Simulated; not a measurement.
**C₂H₇B: single-point calculation**

- system: C₂H₇B
- method: RKS BHLYP-D4/def2-TZVPP

The geometry comes from this level: PBE0-D4/def2-TZVP.

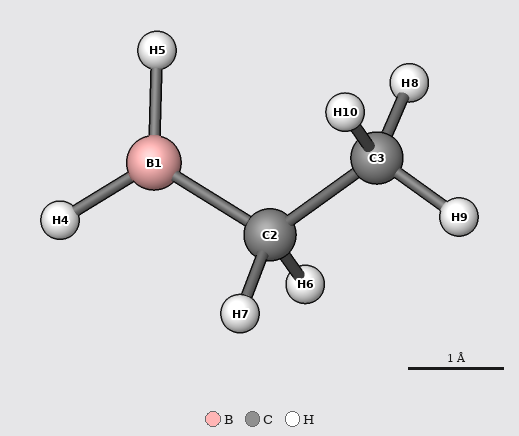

**Figure 1.** The structure (ball-and-stick view, seen at a tilt; atoms are numbered from 1 in the order of the input). Bond lengths as drawn: B–C 1.55 Å, B–H 1.20 Å, C–C 1.52 Å and C–H 1.09 to 1.11 Å.

Input file
```yaml
crystal:
  periodic: [false, false, false]
  atoms:
    - {symbol: B, position_ang: [-0.565229, 1.089699, 0.627299]}
    - {symbol: C, position_ang: [0.187751, -0.161539, 1.142064]}
    - {symbol: C, position_ang: [-0.170153, -1.518902, 0.552561]}
    - {symbol: H, position_ang: [-0.171183, 2.185873, 0.911201]}
    - {symbol: H, position_ang: [-1.580780, 0.994721, -0.005167]}
    - {symbol: H, position_ang: [-0.069629, -0.136333, 2.220020]}
    - {symbol: H, position_ang: [1.271670, 0.005617, 1.149769]}
    - {symbol: H, position_ang: [-1.247495, -1.695240, 0.597602]}
    - {symbol: H, position_ang: [0.325411, -2.340287, 1.076016]}
    - {symbol: H, position_ang: [0.121858, -1.578055, -0.498813]}
basis:
  gaussian: {orbitals: def2-TZVPP}
hamiltonian: {xc: {name: BHLYP}, dispersion: d4}
```

Run on 8 threads of Arm Neoverse V2, 23 GiB of memory available, shared host.

Command:
```bash
dft run in.yaml --threads 8 --pin off --events-out ev --progress --plain --max-ram 19148MiB
```

Output
```
Functional definition: BHLYP
  name "BHLYP"
  cite "Becke, J. Chem. Phys. 98, 1372 (1993) doi:10.1063/1.464304"
  cite "Becke, Phys. Rev. A 38, 3098 (1988) doi:10.1103/PhysRevA.38.3098"
  cite "Lee, Yang & Parr, Phys. Rev. B 37, 785 (1988) doi:10.1103/PhysRevB.37.785"
  parameter a = 0.5
  exchange = (1 - a)*b88_x + a*exact_x
  correlation = lyp_c
1064 factors; their error is unknown
mean field evaluation 1: about -2858.2836 eV, gradient 4.6e1 eV
mean field evaluation 2: about -2859.4021 eV, gradient 4.0e1 eV
mean field evaluation 4: about -2863.2652 eV, gradient 6.7e-1 eV
mean field evaluation 8: about -2863.2599 eV, gradient 4.7e-1 eV
mean field -2863.26022220 eV, -105.2228723785 hartree, gradient 8.4e-5 eV, S^2 0.000000; 0 other end points of the search recorded, 0 dependent functions left out
reference -2863.26039973 eV, -105.2228789026 hartree; 12, 12 occupied and 179, 179 virtual orbitals, 1064 factors
Total energy: -2863.39564996 eV, -105.2278492566 hartree
```

Summary

- outcome: converged
- total energy: −2863.3956 eV
- mean-field energy: −2863.2604 eV
- dispersion energy: −0.1353 eV
- SCF solution under orbital rotations: stable
- wall time: 0.7 s (CPU time 4 s)
- peak memory: 0.61 GiB
